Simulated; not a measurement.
## Electronic structure of GaP in real space

Input

```
crystal:
  lattice:
    - [0.0, -2.7194378942, -2.7194378942]
    - [0.0, 2.7194378942, -2.7194378942]
    - [5.4388757885, 0.0, 0.0]
  atoms:
    - { symbol: Ga, position: [0.5, 0.5, 0.5] }
    - { symbol: Ga, position: [0.0, 0.0, 0.0] }
    - { symbol: P, position: [0.0, 0.5, 0.25] }
    - { symbol: P, position: [0.5, 0.0, 0.75] }
basis:
  ecutwfc: 420
kpoints:
  mp_grid: { grid: [8, 8, 6] }
hamiltonian:
  xc: pbesol
  pseudopotentials: { kind: paw, paw: { folder: soft_1 } }
scf:
  occupations: { method: gaussian, width: 0.05 }
output:
  forces: true
  stress: true
  eigenvalues: true
  write_density: true
  write_potential: true
  elf: true
  volumetric_format: npy
```

Run with:

```sh
dft run input.yaml --threads 1 --pin off --max-ram 2048MiB --backend cpu --events-out ev --progress --plain --runs-dir out
```

Below, planes, directions and counts refer to the conventional cell (a = 5.44 Å, b = 5.44 Å, c = 5.44 Å, α = 90.00°, β = 90.00°, γ = 90.00°).

Space group F-43m; PAW files of the earlier set (soft_1).

Level of theory: DFT PBEsol, scalar-relativistic, plane waves, PAW.

Core electrons are frozen (PAW), and the valence fields are smoothed inside the atomic spheres.

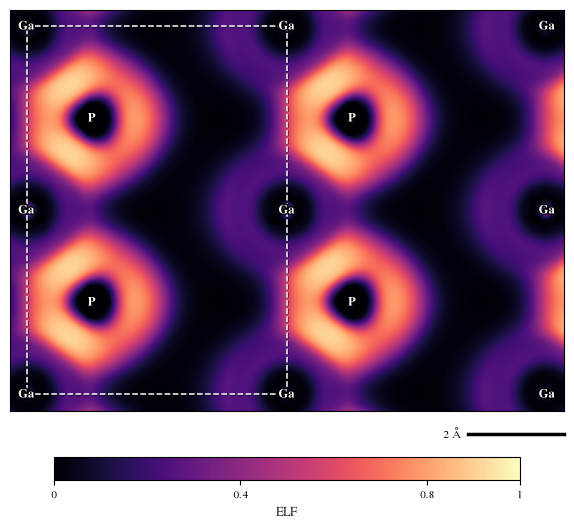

Figure 1. Electron localisation function on the (110) plane of the conventional cell.

Read the bonding off the picture.

Answer. The section cuts through Ga and P sites. Ga–P (2.36 Å): the ELF peaks at about 0.90 in the valence shell of P, 0.9 Å from its nucleus, and is about 0.75 at the midpoint.

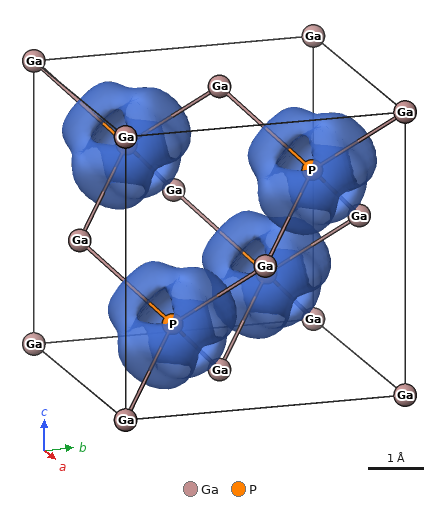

Figure 2. Isosurface of the ELF at 0.75 (blue), seen slightly off an axis. Only the valence region is drawn (cores and ρ < 0.01 e/Å³ removed). Sticks mark near contacts.

Where are the electrons localised?

Answer. The surface consists of four regions on P in which the atom's valence shell and bonds are merged, counted in one cell of 8 atoms. Regions shared between cells count once.

Metal or insulator at this level of theory?

Answer. It is gapped, with a Kohn–Sham gap of 1.5 eV on the k-point mesh (the band edges may lie off the mesh, which would make the gap smaller).

Time and hardware: the PBEsol single point behind this (4 atoms in its input) took 26 s (wall time) on one thread of Arm Neoverse N1, with a peak memory of 0.34 GiB. The host was shared, so the time is rough. The program was a development build.
